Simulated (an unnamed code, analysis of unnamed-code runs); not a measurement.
# The substitutional impurity Be_Al in AlN (P6_3mc) at charge −1, part 2 of 2

Wanted: the geometry of Be_Al at charge −1 in AlN (P6_3mc), and the states that it brings. We take a cell of 96 host atoms with 1 Al taken out and 1 Be put in.

unnamed code; plane-wave PAW DFT, LDA; relaxation and single points of a defect supercell at fixed charge in a uniform background.

So far: The starting structure; Geometry, LDA.

### 3. Single point

Level of this step: plane-wave PAW DFT, LDA; single point of a charged defect supercell on the structure relaxed with LDA (unnamed code).

This run also reports how far each state near the gap is spread.

File qm1.point/input.yaml:

```yaml
crystal:
  checkpoint: "../qm1.relax_smeared.run"
  host: checkpoint
total_charge: -1
basis:
  ecutwfc: 420
  xc_grid: 2
hamiltonian:
  xc: lda
kpoints:
  mp_grid: { grid: [1, 1, 1] }
scf:
  occupations: { method: fermi_dirac, width: 0.01 }
  max_iter: 100
output:
  forces: true
  eigenvalues: true
  charged_corrections:
    epsilon: [4.5, 4.5, 4.73]
    static_epsilon: [8.21, 8.21, 9.77]
    defect_position: [0.666667, 0.666667, 0.498504]
  eigenstates: { localisation: true }
  populations: true
  band_densities: [{ bands: [v1, v1] }, { bands: [c1, c1] }]
  write_density: true
  write_potential: true
  volumetric_format: npy
checkpoint:
  write: "../qm1.point.run"
  compress: false
  write_wavefunctions: false
  write_every: 100000
```

Launch:

```
$ dft run input.yaml --threads 4 --pin off --max-ram 8478MiB --backend cpu --events-out ev --progress --plain --runs-dir out
```

Numbers of over 12 decimals in the logs are rounded to 6 here.

Output:

```text
[...]
Warning: the atoms were moved onto the symmetric positions of the space group found under crystal.symmetry.tolerance 1.0e-5 (fractional; [...]
crystal.checkpoint: the structure is that of <dir>, a `relax` run, at its step 5: its result, under lda at a charge of -1 e; 96 atoms read, 0 with a starting moment; no density is read with it (checkpoint.read); crystal.structure_sha256 for this input is
[...]
Crystal: 96 atoms, lattice volume = 980.230 Å³
Basis set: ecut = 420 eV, 19239 PW (Γ), exchange–correlation on 144×144×144 points (8 copies of the dense FFT grid, shifted against one another)
Bands: 288, of which v1, the nominal top of the filled ones, is band 192 counted from 1 (191 counted from 0)
Symmetry: 6 space group operations
[...]
k-points: 1
[...]
SCF iter   1: F=—  HF=-42278.110463 eV  |F-HF|=—  |Δ(HF+E_count)|=         —  Δρ=1.19e-2  dr2=1.56e0  ethr=1.77e-3  ⟨swp⟩=6.0  Hψ=1321  notcnv=0  defer=32
[...]
SCF iter   7: F=-42277.616027 eV  HF=-42277.616027 eV  |F-HF|=1.77e-8  |Δ(HF+E_count)|=   2.18e-7  Δρ=2.30e-6  dr2=5.42e-8  ethr=2.60e-11  ⟨swp⟩=25.0  Hψ=2437  notcnv=0
SCF 1 converged in 7 iterations: F = -42277.616027 eV  dr2 = 5.42e-8
[...]
SCF converged after 7 iterations
Free energy (F): -42277.616027 eV
[...]
Internal energy: -42277.616027 eV  (E = F + TS)
E sigma→0 (E₀):  -42277.616027 eV
Fermi energy:    9.292687 eV
[...]
--- Forces (eV/Å), atoms counted from 1 ---
  atom   1  Al     0.00019949    -0.00021762     0.00016311
  atom   2  Al    -0.00019949    -0.00021762     0.00016311
  [... 70 atoms left out ...]
  atom  73  Al    -0.00023311    -0.00013459    -0.00062469
  atom  74  Al     0.00023311    -0.00013459    -0.00062469
  atom  75  Al    -0.00000000     0.00026918    -0.00062469
  [... 1 atom left out ...]
  atom  77  Be    -0.00000000    -0.00000000    -0.00071328
  [... 4 atoms left out ...]
  atom  82  N      0.00059202     0.00034180     0.00062641
  atom  83  N     -0.00059202     0.00034180     0.00062641
  atom  84  N      0.00000000    -0.00068361     0.00062641
  atom  85  Al     0.00015216     0.00008785    -0.00032171
  [... 1 atom left out ...]
  atom  87  Al    -0.00000000    -0.00017570    -0.00032171
  [... 4 atoms left out ...]
  atom  92  N     -0.00000000     0.00000000    -0.00024247
  [... 4 atoms left out ...]
  max |Σ_I F_I| component: 3.38e-5 eV/Å
[...]
F Makov-Payne    = n/a  (the rows are of the electrons' constant alone; dft place-levels tells what screens the charge)
[...]
--- Band table (eV) ---
[...]
--- Löwdin populations: 96 sites ---
  site symbol       q [e]
     0     Al      1.9310
     1     Al      1.9310
  [... 70 atoms left out ...]
    72     Al      1.9488
    73     Al      1.9488
    74     Al      1.9488
  [... 1 atom left out ...]
    76     Be      0.4293
  [... 4 atoms left out ...]
    81      N      6.1308
    82      N      6.1308
    83      N      6.1308
    84     Al      1.9454
  [... 1 atom left out ...]
    86     Al      1.9454
  [... 4 atoms left out ...]
    91      N      6.1439
  [... 4 atoms left out ...]
  spilling = 0.008629 (of n_electrons = 384.000000)
--- Band densities, each state counted as filled ---
  window                                       electrons  max residual (eV)  cut levels
  bands: [v1, v1]                               2.000000             1.6e-9           0
  bands: [c1, c1]                               2.000000             1.8e-4           0
```

Wall time 13 s (4 threads of Arm Neoverse V1, shared host); peak memory 1.1 GiB.

The column dr2 measures how far the density is from self-consistency, as an energy; F and HF (Harris–Foulkes) agree once it is small.

States next to the filling edge at the first k-point, on the run's own zero (eigenstates.tsv). The participation number counts the atoms that a state is spread over, of 96; bands count from 0.

```csv
spin,band,energy (eV),occupation,participation,largest share on,share
both,186,6.575,2.00,37.1,N84,0.07
both,187,6.575,2.00,37.1,N82,0.08
both,188,6.661,2.00,23.0,N92,0.17
both,189,6.956,2.00,22.4,N84,0.14
both,190,6.956,2.00,22.4,N83,0.12
both,191,7.142,2.00,32.2,N92,0.11
both,192,11.443,0.00,93.7,N7,0.01
both,193,11.952,0.00,88.8,Al62,0.02
both,194,11.952,0.00,88.8,Al15,0.02
both,195,12.254,0.00,72.5,Al40,0.02
both,196,12.274,0.00,72.8,Al50,0.02
```

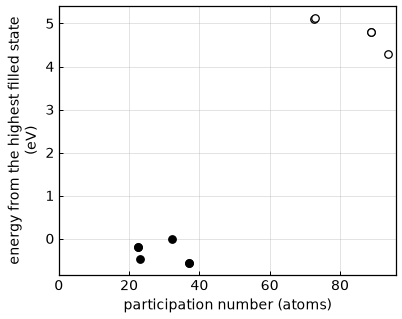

States next to the filling edge at the first k-point: energy against spread. Filled marks are occupied, open marks empty.

Under LDA at the zone centre alone, the highest filled state is spread over 32 of 96 atoms, and the lowest empty one, 4.30 eV above it, is spread over 94 of 96 atoms.

Löwdin populations of the atoms near the centre, and their excess over far atoms of the same element, which can also hold differences between inequivalent host sites (the log counts sites from 0):

| atom | distance from the centre (Å) | electrons | excess |
| --- | --- | --- | --- |
| Be77 | 0.03 | 0.429 | - |
| N82 | 1.80 | 6.131 | 0.113 |
| N84 | 1.81 | 6.131 | 0.113 |
| N83 | 1.81 | 6.131 | 0.113 |
| N92 | 1.83 | 6.144 | 0.126 |
| Al73 | 2.99 | 1.949 | 0.019 |
| Al85 | 2.99 | 1.945 | 0.016 |
| Al75 | 2.99 | 1.949 | 0.019 |

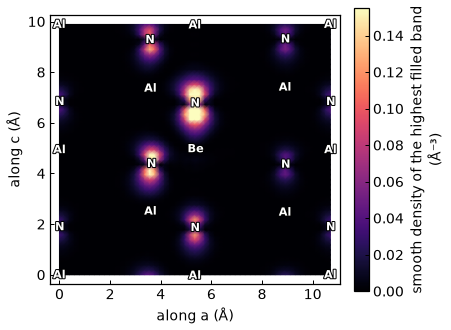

Smooth density of the highest filled band in the ac plane at fractional y = 0.667, through the centre, with atoms of Al and N and Be within 0.45 Å of it.

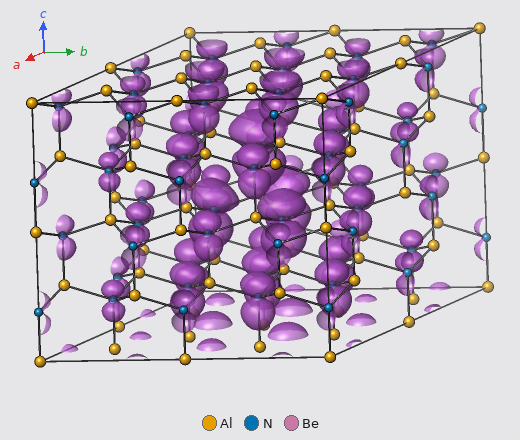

Surface of smooth density of the highest filled band = 0.0059 Å⁻³, which holds about 70 % of the integral of its size.

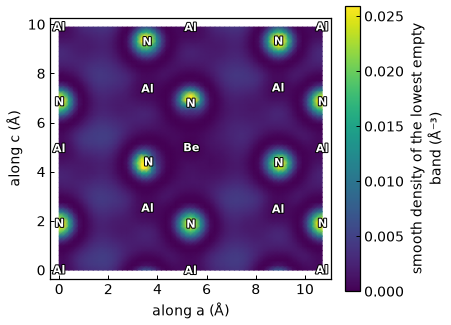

Smooth density of the lowest empty band in the ac plane at fractional y = 0.667, through the centre, with atoms of Al and N and Be within 0.45 Å of it.

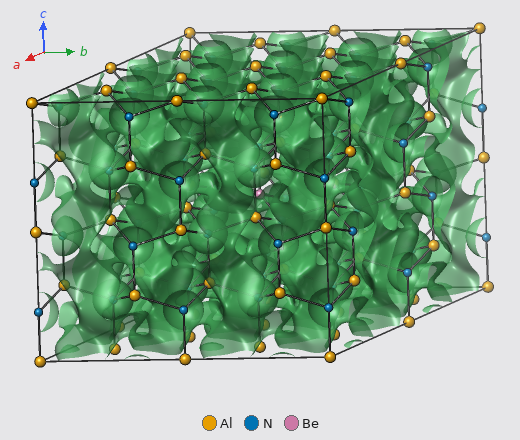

Surface of smooth density of the lowest empty band = 0.002 Å⁻³, which holds about 70 % of the integral of its size.

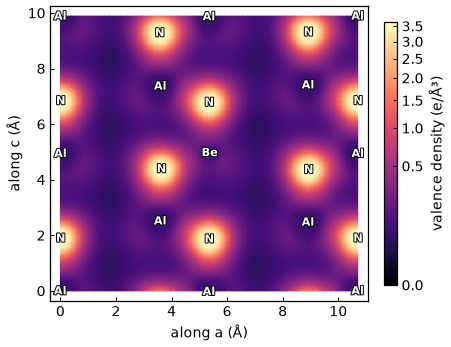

Valence density in the ac plane at fractional y = 0.667, through the centre, with atoms of Al and N and Be within 0.45 Å of it. It is the smooth field of the valence electrons, not physical close to the nuclei. The colour scale is stretched toward low values.

From the caveats of place-levels on the LDA run of this state at the zone centre alone, each cut to its opening words:

- charge −1: it parts from the run at its places by a charge that spreads by about 3.7 Å along one vector (1.7 Å or more is wide), by its potential at epsilon [4.5, 4.5, [...]
- charge −1: its only k-point is the zone centre, where a defect's energies can be off by tenths of an eV or more

### 4. Results

```json
{"charge": "−1", "total moment": "none, the run has no spin polarisation", "energy gained in the first finished relaxation of this state as set up": "2.76 eV, from the randomly displaced start", "largest displacement from the ideal sites": "0.07 Å", "neighbours of Be77": "N 1.81, N 1.82, N 1.82, N 1.82, Al 2.97, Al 2.97, Al 2.97, Al 3.02, Al 3.02, Al 3.02 Å", "move of Be77 off its site": "0.03 Å", "highest filled state at the first k-point": "spread over 32 of 96 atoms", "lowest empty state at the first k-point": "4.30 eV above it, spread over 94 of 96 atoms"}
```

At charge −1 the cell relaxes by 2.76 eV from its start (a figure that depends in part on that start) in its first finished relaxation; after the last one (LDA) atoms stand up to 0.07 Å from the ideal sites; at the first k-point the highest filled state is spread over 32 of 96 atoms and the lowest empty one lies 4.30 eV above it. place-levels (LDA) holds charge −1 at 0 μB, and puts (0/−1) at 0.37 eV above the valence top, with a gap of 4.42 eV. The energy fell by 2.757 eV from the randomly displaced start; against the sites as typed, N82 ends farthest off, by 0.07 Å, once the mean shift is taken out. Against a neutral run at the same places, place-levels reads the difference in charge as wide (3.70 Å where it is widest against the cell, wide from 1.71 Å); the carrier so read can be that of either run. Keep in mind: sampling at the zone centre alone can move energies of charged and open-shell states by tenths of an eV or more in cells of this size; LDA makes the gap too small and tends to spread out bound carriers.

[Logs are printed without paths, hosts, clocks, repeated set-up lines and the standing remarks that a program may print on its own settings, such as how far it seeks lower states.]

[Hosts, paths, dates, database ids (printed as entryN), source tags and the programs' standing remarks are cut or masked in the printed files.]

[A defect's name tells the site on which it was built; relaxed atoms can leave that site.]

[For some hosts the program warned that the k-mesh of the response run may be too coarse for force constants and the static dielectric constant; such warnings are not shown here.]
